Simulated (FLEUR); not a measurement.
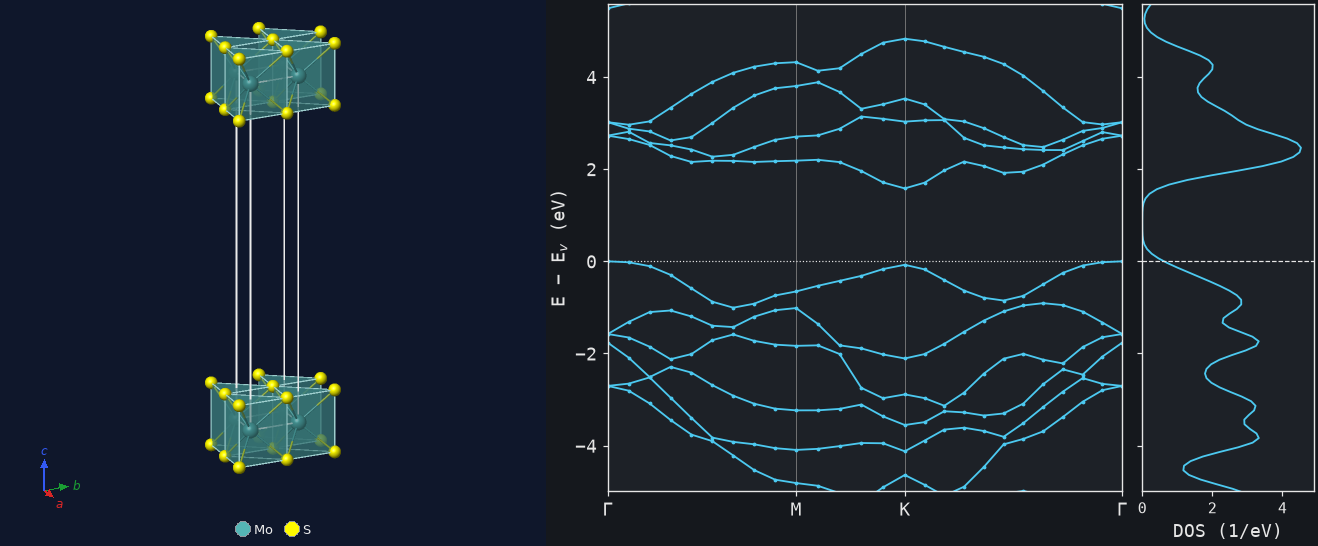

Band structure and density of states, beside the structure. Energies are counted from the top of the valence band. The DOS curve is built from the levels of the k mesh with Gaussians 0.55 eV wide, which also blur the band edges; ripples of that width can come from the mesh.

The material is a single 1H layer of MoS₂, 3 atoms in the cell.

FLEUR MaX-R8.1 (later development tree); LDA, all-electron, no spin polarisation, no spin-orbit coupling, 10×10×2 k mesh, Fermi-Dirac smearing of 0.05 eV.

### Is there a gap? Give its size, its kind and where the band edges lie.

The bands leave a gap. The gap along this path is 1.58 eV and indirect, from the valence-band top at Γ to the conduction-band bottom at K; the smallest direct gap is 1.66 eV, at K. At K the top valence band lies only 0.07 eV lower.

### What are the direct gaps at Γ, K and M?

The direct gaps are 2.73 eV at Γ, 1.66 eV at K and 2.84 eV at M.

Spin-orbit coupling is left out, which matters for Mo. The measured monolayer has a direct gap at K; the cell width and spin-orbit coupling decide how near Γ comes to the top. LDA, GGA and most meta-GGA functionals understate gaps.
